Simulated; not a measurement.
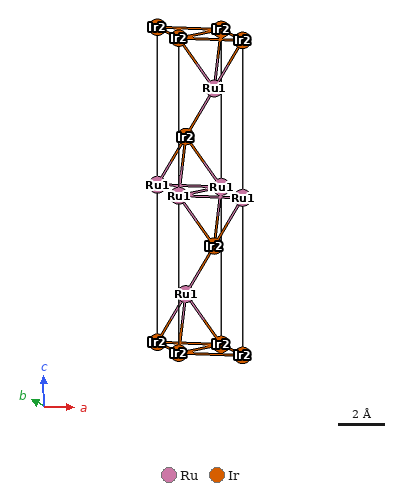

The structure (ball-and-stick view of the cell 3 times as large as that of the calculation, set on its symmetry axes, seen slightly off an axis; atoms are numbered from 1 in the order of the input). Near neighbours in the crystal (not all of them lie inside the picture): Ru has 6 Ir at 2.88 Å and 6 Ru at 2.87 Å; Ir has 6 Ir at 2.87 Å and 6 Ru at 2.88 Å.

**IrRu: single-point calculation**

System: IrRu (R-3m, 2 atoms in the cell).
Method: DFT PBEsol, scalar-relativistic, plane waves, PAW, no spin polarisation.

The structure derives from a Materials Project entry. Figures and captions count atoms from 1; the log counts them from 0 in places.

## The input
```yaml
crystal:
  lattice:
    - [-1.432615614, 2.4813630311, 0.0]
    - [-2.865231228, 0.0, 0.0]
    - [-1.432615614, 0.8271210104, 4.7030958379]
  atoms:
    - { symbol: Ru, position: [0.5, 0.5, 0.5] }
    - { symbol: Ir, position: [0.0, 0.0, 0.0] }
basis:
  ecutwfc: 420
  fft_grid_basis: typed
kpoints:
  mp_grid: { grid: [15, 15, 14] }
hamiltonian:
  xc: pbesol
  pseudopotentials: { kind: paw }
scf:
  occupations: { method: gaussian, width: 0.05 }
output:
  forces: true
  stress: true
  eigenvalues: true
  bader: true
  write_density: true
  volumetric_format: npy
  elf: true
```

Launch command:
```bash
dft run input.yaml --threads 1 --pin off --max-ram 2560MiB --backend cpu --events-out ev --progress --plain --runs-dir out
```

## What the program printed
```
Warning: crystal.symmetry: narrowed to the stabiliser of the k-point mesh — unitary ops 12 → 4; excluded 8 operations that carry a point of the 15×15×14 mesh (shift [0, 0, 0]) off the mesh (the run samples exactly the mesh kpoints.mp_grid names, as under crystal.symmetry.detect: false, and its converged state has the mesh's symmetry, not the crystal's; ε∞, the Born charges and the force constants of a linear response (`dielectric:` by the response, `phonons.method: dfpt`) are averaged over those of the crystal's operations that the state keeps within a tolerance, where `mesh_tensors`, `unaveraged_element` or `gamma_mean_max_change_ev_ang2` stands beside them; a row that `dielectric.field_direction` solves alone is averaged likewise, with nothing beside; a Γ-centred mesh of equal divisions is mapped onto itself by every operation and keeps the whole group, as does a half-shifted one under kpoints.further_shifts: images)
Engine: dft, aarch64-unknown-linux-gnu
Pseudopotentials: kind: paw
Pseudopotential: Ru, paw, valence charge 16, recommended cutoff 420 eV (normal), Ru.paw
Pseudopotential: Ir, paw, valence charge 17, recommended cutoff 420 eV (normal), Ir.paw
Functional definition: PBEsol
  exchange = pbesol_x
  correlation = pbesol_c
Crystal: 2 atoms, lattice volume = 33.438 Å³
Basis set: ecut = 420 eV, 663 PW (Γ), exchange–correlation on 40×40×72 points (8 copies of the dense FFT grid, shifted against one another)
Bands: 21, of which v1, the nominal top of the filled ones, is band 17 counted from 1 (16 counted from 0)
Symmetry: 4 space group operations
k-points: 848 of 3150
Non-local potential: Ru, projectors of the file, l = 0: 3, l = 1: 2, l = 2: 2, l = 3: 1
Non-local potential: Ir, projectors of the file, l = 0: 3, l = 1: 2, l = 2: 2, l = 3: 1
PAW form: soft (Blöchl's): semilocal exchange-correlation on the pseudo side does not see the compensation charge
PAW frozen core: Ru, regenerated for the run's functional, and the local potential with it (the file was generated under x = pbe(κ = 0.804, μ = 0.2195149727645171), c = pbe(β = 0.06672455060314922))
PAW frozen core: Ir, regenerated for the run's functional, and the local potential with it (the file was generated under x = pbe(κ = 0.804, μ = 0.2195149727645171), c = pbe(β = 0.06672455060314922))
PAW one-centre angular grid: Ru, 590 points (default); XC on 64 Gauss nodes
PAW one-centre angular grid: Ir, 590 points (default); XC on 64 Gauss nodes
Initial density: superposition of atomic densities (neutral atoms: chi_scale 0, normalization atom), corrected by the library's trained network
Initial wavefunctions: pseudopotential atomic-orbital guess
Functional: x = pbesol(κ = 0.804, μ = 0.12345679012345678), c = pbesol(β = 0.046)
SCF iter   1: F=—  HF=-17614.535104 eV  |F-HF|=—  |Δ(HF+E_count)|=         —  Δρ=9.79e-3  dr2=3.68e-2  ethr=1.77e-3  ⟨swp⟩=4.4  Hψ=67899  notcnv=0
preconditioner: auto → Kerker (q_TF=auto, 2.722 Å⁻¹)  [metal: Δε(μ)=0.002 eV  Ē_g=6.212 eV  σ=0.050 eV  W_gap=0.02  n_scr=16 (ndim 8)  ℏωp=26.5 eV  f_vac=0.000  D(μ)=2.84/eV (n_scr^D=28)]
SCF iter   2: F=—  HF=-17614.531023 eV  |F-HF|=—  |Δ(HF+E_count)|=   4.08e-3  Δρ=4.39e-3  dr2=7.50e-3  ethr=1.11e-4  ⟨swp⟩=2.0  Hψ=27231  notcnv=0  defer=12
SCF iter   3: F=—  HF=-17614.529537 eV  |F-HF|=—  |Δ(HF+E_count)|=   1.49e-3  Δρ=6.28e-4  dr2=1.14e-4  ethr=2.27e-5  ⟨swp⟩=2.0  Hψ=23559  notcnv=0  defer=12
SCF iter   4: F=—  HF=-17614.529525 eV  |F-HF|=—  |Δ(HF+E_count)|=   1.23e-5  Δρ=1.10e-4  dr2=4.65e-6  ethr=3.47e-7  ⟨swp⟩=2.5  Hψ=28090  notcnv=0  defer=12
SCF iter   5: F=—  HF=-17614.529525 eV  |F-HF|=—  |Δ(HF+E_count)|=   2.42e-7  Δρ=5.00e-5  dr2=2.14e-6  ethr=1.41e-8  ⟨swp⟩=2.2  Hψ=25738  notcnv=0  defer=12
SCF iter   6: F=-17614.529524 eV  HF=-17614.529524 eV  |F-HF|=1.85e-8  |Δ(HF+E_count)|=   2.36e-7  Δρ=1.22e-5  dr2=3.55e-8  ethr=3.03e-10  ⟨swp⟩=4.3  Hψ=70516  notcnv=0
SCF 1 converged in 6 iterations: F = -17614.529524 eV  dr2 = 3.55e-8
  greatest PAW one-centre occupation: 1.000 electrons in one spin orbital (limit 2), on the Ir atom at site 1 (counted from 0), in its partial waves of l = 0
SCF converged after 6 iterations
Free energy (F): -17614.529524 eV
Harris-Foulkes:  -17614.529524 eV  (|F-HF|=1.85e-8)
Internal energy: -17614.525897 eV  (E = F + TS)
E sigma→0 (E₀):  -17614.527711 eV
Entropy (-TS):   -0.003627 eV (-1.813 meV/atom)
Fermi energy:    19.251610 eV
--- Per-component energies (eV) ---
  E_band       = -293.489755
  E_kinetic    = 1123.253668
  E_local      = -2732.730725  (includes V_loc(G=0)·N_el)
  E_nonlocal   = 420.665850
  E_hartree    = 940.851235
  E_xc         = -450.018788
  E_vxc        = -530.464636  (∫ρ·V_xc dr)
  E_paw        = -12487.373837  (= ΣΔE_a)
  E_vpaw       = -455.913350  (= ΣTr[D̂ρ^β])
  E_aug_tail   = -0.000142  (compensation charges beyond the density's cutoff)
  E_ewald      = -4429.691740
  E_core_change = 0.518581  (= ΣΔE_core)
  E_smearing   = -0.003627  (= −TS)
  E_closure    = 0.000000  (closes the sum)
  Σ components = -17614.529524   (vs F -17614.529524, Δ=0.00e0)
--- Forces (eV/Å), atoms counted from 1 ---
  atom   1  Ru     0.00000000     0.00000000     0.00000000
  atom   2  Ir     0.00000000    -0.00000000     0.00000000
  max |Σ_I F_I| component: 1.25e-29 eV/Å
--- Stress (GPa, compression-positive) ---
      -44.222829      -0.014909       0.031689
       -0.014909     -44.240044      -0.018296
        0.031689      -0.018296     -44.693295
  P = ⅓ Tr σ = -44.3854 GPa (-443.854 kbar)
--- Band table (eV; the first three rows and the last of 848) ---
  k-point 0: bands = ["-73.0776", "-53.4594", "-29.8489", "-29.7010", "-29.7007", "-23.4547", "-23.1829", "-23.1825", "10.8852", "13.7785", "16.4662", "16.4662", "16.8129", "17.0431", "17.0431", "18.7600", "18.7606", "19.4944", "20.2068", "20.2068", "25.9777"]
  k-point 1: bands = ["-73.0776", "-53.4594", "-29.8486", "-29.7010", "-29.7007", "-23.4553", "-23.1829", "-23.1825", "10.9252", "13.7870", "16.4776", "16.4776", "16.7907", "17.0625", "17.0625", "18.7487", "18.7493", "19.3043", "20.1658", "20.1658", "26.2326"]
  k-point 2: bands = ["-73.0776", "-53.4594", "-29.8477", "-29.7010", "-29.7007", "-23.4571", "-23.1830", "-23.1825", "11.0422", "13.8105", "16.5100", "16.5100", "16.7265", "17.1191", "17.1192", "18.7175", "18.7181", "18.8192", "20.0481", "20.0482", "26.9130"]
  k-point 847: bands = ["-73.0576", "-53.4088", "-30.0266", "-29.7998", "-29.7922", "-23.5857", "-23.4094", "-23.2938", "14.0868", "15.2336", "15.2399", "15.8284", "16.6234", "16.9951", "18.1429", "18.5528", "20.0437", "20.3584", "23.0360", "23.0494", "27.0526"]
--- Bader charges: 2 sites ---
  site symbol  charge [e]  shift [e]
     0     Ru      0.1869     0.0000
     1     Ir     -0.1869     0.0000
  estimated error of the sums over rays = 2.2e-4 e
```

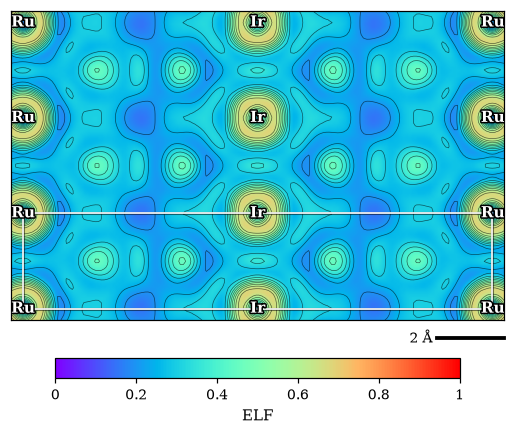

Electron localisation function on the (11̄0) plane of the conventional cell. Ru–Ru (2.87 Å): the ELF is about 0.30 at the midpoint; no shared electron pair. The strong features right at Ru and Ir lie inside the PAW spheres (semicore, d or f shells) and say nothing about bonding. The fields are those of the smooth PAW valence density.

## Results in brief

- outcome: converged
- space group (tolerance 0.01 Å): R-3m (166)
- electrons treated: 33
- free energy: −17614.5295 eV
- Fermi energy: 19.252 eV
- gap on the k-point mesh: none (metallic)
- pressure: −44.39 GPa
- largest force (length of the vector): under 0.001 eV/Å
- hardware: 1 thread of Arm Neoverse N1, 98 GiB of memory available, shared host
- wall time: 69 s
- peak memory: 0.67 GiB

## Remarks

Warnings of the run: the k-point mesh lowers the symmetry that the run can use. Spin–orbit coupling is left out, which matters for Ir. The cell is under a tension of 44 GPa at this level, so it is not at its equilibrium volume.
